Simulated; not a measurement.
# AlBiS3 (model structure): what the settings do to the optical spectrum, part 2 of 2

Aim: to see which settings the spectrum of AlBiS3 (model structure) depends on, and what each costs. The structure is a model built here, which may or may not match a known phase. It was built so: All Fe replaced by Al and O replaced by S in the R-3m structure of FeBiO3.

DFT, PBE, plane-wave PAW, default files, scalar-relativistic, independent-particle optical response without local fields.

So far. Step 5 (Line shape, Methfessel-Paxton): The conductivity's main peak above 1 eV goes from 6.87 to 6.90 eV, the Drude plasma energy along the first axis stays at 3.91 eV and the centre of weight of the strongest loss peak stays at 18.9 eV, at about the same cost. Step 6 (Bands for a narrow window): The conductivity's main peak above 1 eV stays at 6.87 eV and the Drude plasma energy along the first axis stays at 3.91 eV, in 44 % of the base run's time.

## 7. Line width, 0.3 eV

The broadening is typed; it stands in for lifetimes and for the finite mesh, and it sets peak heights.

Contents of input.yaml:

```yaml
crystal:
  lattice:
    - [3.3004691833, 1.9055267714, 2.6948617612]
    - [-3.3004691833, 1.9055267714, 2.6948617612]
    - [0.0, -3.8110535429, 2.6948617612]
  atoms:
    - { symbol: Bi, position: [0.0, 0.0, 0.0] }
    - { symbol: S, position: [0.5, 0.5, 0.0] }
    - { symbol: S, position: [0.5, 0.0, 0.5] }
    - { symbol: S, position: [0.0, 0.5, 0.5] }
    - { symbol: Al, position: [0.5, 0.5, 0.5] }
kpoints:
  mp_grid: { grid: [6, 6, 6] }
scf:
  occupations: { method: fermi_dirac, width: 0.1 }
hamiltonian:
  xc: pbe
  pseudopotentials: { kind: paw }
output:
  optics:
    e_range: [0, 30]
    de: 0.05
    sigma: 0.3
    drude_damping: 0.1
    nscf_kmesh: { grid: [7, 7, 7] }
    bands: auto
```

Run with:

```sh
dft run input.yaml --threads 2 --pin off --max-ram 5120MiB --backend cpu --events-out ev --progress --plain --runs-dir out
```

Numbers of over 12 decimals in the logs are rounded to 6 here.

The program printed:

```text
[...]
Crystal: 5 atoms, lattice volume = 101.690 Å³
Basis set: ecut = 420 eV, 1935 PW (Γ)
Bands: 23, of which v1, the nominal top of the filled ones, is band 18 counted from 1 (17 counted from 0)
[...]
k-points: 32 of 216
[...]
SCF 1 converged in 10 iterations: F = -15641.686497 eV  dr2 = 6.90e-13
[...]
SCF converged after 10 iterations
Free energy (F): -15641.686497 eV
[...]
Fermi energy:    8.410412 eV
[...]
(head of the table of spectra)
# intraband_term = drude
# n_periodic_directions = 3
[...]
# eps1_interband_at_0_completed(xx yy zz) = 33.966895 33.966895 33.967000
# k_sum = mesh_cells
# eps2_relative_error = 0.0015
# drude_weight_relative_error = 0.0111
# eps1_interband_at_0_relative_error = 0.0064
# f_sum_interband_n_eff(xx yy zz) = 33.283926 33.283926 33.284015
# f_sum_interband_n_eff_momentum_only(xx yy zz) = 30.060317 30.060317 30.060424
# fermi_ev = 8.436444
# fermi_mp_grid = 7 7 7
# fermi_mp_shift = 0 0 0
# occupation_method = fermi_dirac
# smearing_width_ev = 1e-1
# drude_damping_ev = 1e-1
[...]
# drude_plasma_energy_ev(xx yy zz) = 3.912310 3.912310 3.912153
# f_sum_intraband_n_eff(xx yy zz) = 1.128835 1.128835 1.128744
# f_sum_n_eff(xx yy zz) = 34.412760 34.412760 34.412759 of n_electrons = 36.000000
```

Wall time 1.7 min (2 threads of Arm Neoverse V1, shared host); peak memory 1.1 GiB.

This step gave:

| Property | Result |
| --- | --- |
| main peak of the optical conductivity above 1 eV, first axis | 6.815 eV |
| centre of weight of the strongest loss peak in the window | 18.95 eV |
| Drude plasma energy, first axis | 3.912 eV |
| bands summed | 91 |
| spectra valid up to | 35.06 eV |
| program's estimate of the k-sum error in Im epsilon | 0.15 % |
| electrons in the f-sum | 34.41 |

The Im ε has structure finer than the step of the table below, so its rows give means over 2.5 eV, whole bins alone (the curve runs from 0.3 to 30 eV). Peaks (eV: height): base run 1.95: 17.8, 2.85: 18.4, 6.80: 9.55; line width, 0.3 eV 2.85: 17.5, 6.75: 9.40.

The runs together. Table of Im ε by photon energy; means over each step:

```
photon energy (eV)  base run  line width, 0.3 eV
               2.5      15.0                14.9
               5.0      5.52                5.58
               7.5      6.92                6.87
              10.0      2.60                2.60
              12.5      1.79                1.79
              15.0     0.720               0.722
              17.5     0.323               0.323
              20.0     0.185               0.185
              22.5     0.111               0.113
              25.0     0.312               0.307
              27.5    0.0831              0.0866
```

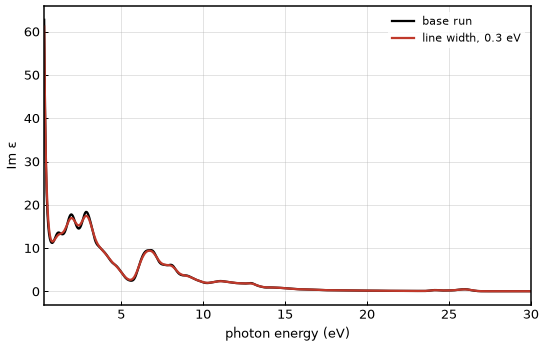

Im ε, plotted against photon energy.

The conductivity's main peak above 1 eV goes from 6.87 to 6.82 eV, the Drude plasma energy along the first axis stays at 3.91 eV and the centre of weight of the strongest loss peak stays at 18.9 eV, at about the same cost.

## 8. Spin-orbit coupling

Spin-orbit coupling splits p, d and f bands, most on heavy atoms, and doubles the states to solve for.

This step: DFT, PBE, plane-wave PAW, default files, with spin-orbit coupling, independent-particle optical response without local fields.

input.yaml, as its differences from that of step 7:

```diff
@@ -17,10 +17,13 @@
   xc: pbe
-  pseudopotentials: { kind: paw }
+  pseudopotentials: { kind: paw_fr }
+magnetization:
+  noncollinear: true
+  spin_orbit: true
 output:
   optics:
-    e_range: [0, 30]
+    e_range: [0, 15]
     de: 0.05
-    sigma: 0.3
+    sigma: 0.2
     drude_damping: 0.1
     nscf_kmesh: { grid: [7, 7, 7] }
-    bands: auto
+    bands: { spectra_wanted_up_to: 15 }
```

The program printed:

```text
[...]
Crystal: 5 atoms, lattice volume = 101.690 Å³
Basis set: ecut = 420 eV, 1935 PW (Γ)
Bands: 46, of which v1, the nominal top of the filled ones, is band 36 counted from 1 (35 counted from 0)
[...]
k-points: 32 of 216
[...]
SCF 1 converged in 11 iterations: F = -15683.458621 eV  dr2 = 2.66e-12
[...]
SCF converged after 11 iterations
Magnetization: |M| = 0.0000 μB,  M = (+0.0000, +0.0000, +0.0000) μB
[...]
Free energy (F): -15683.458621 eV
[...]
Fermi energy:    8.195750 eV
[...]
(head of the table of spectra)
# intraband_term = drude
# n_periodic_directions = 3
[...]
# eps1_interband_at_0_completed(xx yy zz) = 76.616536 76.616536 76.606526
# k_sum = mesh_cells
# eps2_relative_error = 0.0014
# drude_weight_relative_error = 0.0077
# eps1_interband_at_0_relative_error = 0.0065
# f_sum_interband_n_eff(xx yy zz) = 28.224533 28.224533 28.224630
# f_sum_interband_n_eff_momentum_only(xx yy zz) = 28.704969 28.704969 28.705113
# fermi_ev = 8.205972
# fermi_mp_grid = 7 7 7
# fermi_mp_shift = 0 0 0
# occupation_method = fermi_dirac
# smearing_width_ev = 1e-1
# drude_damping_ev = 1e-1
[...]
# drude_plasma_energy_ev(xx yy zz) = 3.600531 3.600531 3.600355
# f_sum_intraband_n_eff(xx yy zz) = 0.956086 0.956086 0.955992
# f_sum_n_eff(xx yy zz) = 29.180619 29.180619 29.180622 of n_electrons = 36.000000
```

Run time: 17 min. Hardware: 2 threads; peak memory 2.8 GiB; 28 min of CPU time.

This step gave:

- main peak of the optical conductivity above 1 eV, first axis: 6.911 eV
- Drude plasma energy, first axis: 3.601 eV
- bands summed: 122
- spectra valid up to: 23.49 eV
- program's estimate of the k-sum error in Im epsilon: 0.14 %
- electrons in the f-sum: 29.18

The runs together. The Im ε by photon energy; read off at these points:

```
photon energy (eV)  base run  spin-orbit coupling
               1.6      14.1                 19.6
               2.0      17.7                 13.1
               2.8      18.1                 10.9
               4.0      8.95                 10.4
               6.0      4.85                 4.82
               6.7      9.52                 9.12
               6.8      9.55                 9.08
               8.0      6.15                 5.75
              10.0      2.10                 2.34
              12.0      1.93                 2.07
              14.0     0.915                0.958
              16.0     0.487                    -
              18.0     0.269                    -
              20.0     0.181                    -
              22.0     0.106                    -
              24.0     0.279                    -
              26.0     0.503                    -
              28.0    0.0514                    -
              30.0    0.0494                    -
```

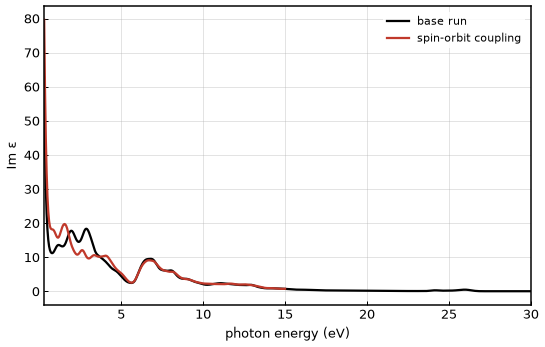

Im ε, plotted against photon energy.

The conductivity's main peak above 1 eV goes from 6.87 to 6.91 eV and the Drude plasma energy along the first axis goes from 3.91 to 3.60 eV, at 9.8 times the base run's time.

## 9. Runs side by side

Times are for 2 threads of Arm Neoverse V1, shared host. Results by setting:

```
no.                            run  Drude plasma energy, first axis (eV)  main peak of the optical conductivity above 1 eV, first axis (eV)     time  memory (GiB)
  1                       spectrum                                 3.912                                                              6.871  1.7 min           1.2
  2          denser mesh, 10×10×10                                 3.911                                                              6.873  5.6 min           2.0
  3  line shape, Methfessel-Paxton                                 3.912                                                              6.898  1.9 min           1.2
  4      bands for a narrow window                                 3.913                                                              6.871     46 s           0.9
  5             line width, 0.3 eV                                 3.912                                                              6.815  1.7 min           1.1
  6            spin-orbit coupling                                 3.601                                                              6.911   17 min           2.8
```

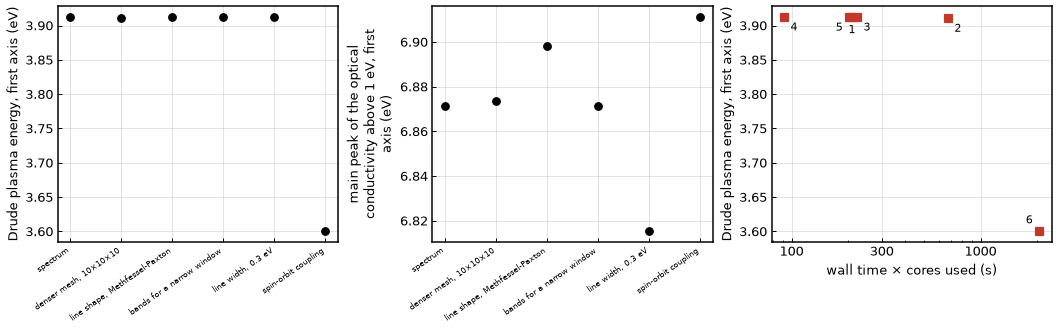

The series as plots; the last panel sets the first result against cost, with the runs numbered as in the table.

## 10. Summary of results

| Quantity | Value |
| --- | --- |
| main peak of the optical conductivity above 1 eV, first axis | 6.87 eV |
| Drude plasma energy, first axis | 3.91 eV |
| centre of weight of the strongest loss peak in the window, first axis | 18.9 eV |

What this shows: The Drude plasma energy along the first axis moves most in “spin-orbit coupling” (-8 %). It changes by under 1 % in “denser mesh, 10×10×10”, “bands for a narrow window”, “line shape, Methfessel-Paxton” and “line width, 0.3 eV”. Along x the bare Drude plasma energy is 3.9 eV; Re ε first rises through zero at 0.84 eV, far lower, because interband transitions screen the carriers. Im ε is 11 there, so the loss peak at that energy is weak. Across the runs of step 9 the Drude plasma energy, first axis runs from 3.60 eV (spin-orbit coupling) to 3.91 eV (bands for a narrow window), while the wall time spans a factor of 22. In the base run ε includes the program's bounded estimate of what the bands above those summed add. The carriers' damping of 0.1 eV is typed, not computed; at 0.8 eV the carriers give 26 % of Im ε along the first axis; the rest comes from the sum over bands, which at low energy also holds close bands and the noise of the mesh. Spin-orbit coupling is left out of the base run although heavy atoms are present. The Fermi-Dirac width of 0.1 eV acts as an electron temperature of 1200 K in the carriers' term.

[Logs are printed without paths, hosts, clocks, repeated set-up lines and the standing remarks that a program may print on its own settings, such as how far it seeks lower states.]

[Hosts, paths, dates, database ids (printed as entryN), source tags and the programs' standing remarks are cut or masked in the printed files.]
